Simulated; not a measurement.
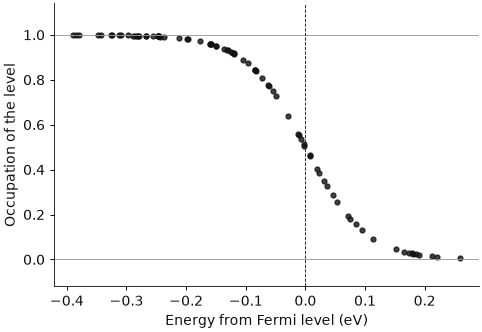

Occupations of the one-electron levels of the k mesh against their energy, from a run on Pd, space group P6_3/mmc (No. 194), 4 atoms in the cell, with the program.

Name the smearing function and its width.

Answer. Fermi-Dirac smearing with a width of 0.05 eV. The occupations stay between 0 and 1 and have long exponential tails; the slope at the Fermi level is 1/(4 × width).

Run time: the run behind this (4 atoms in its input) took 26 s (wall time) on one thread of Arm Neoverse V1. The host was shared with other jobs. The program was a development build.
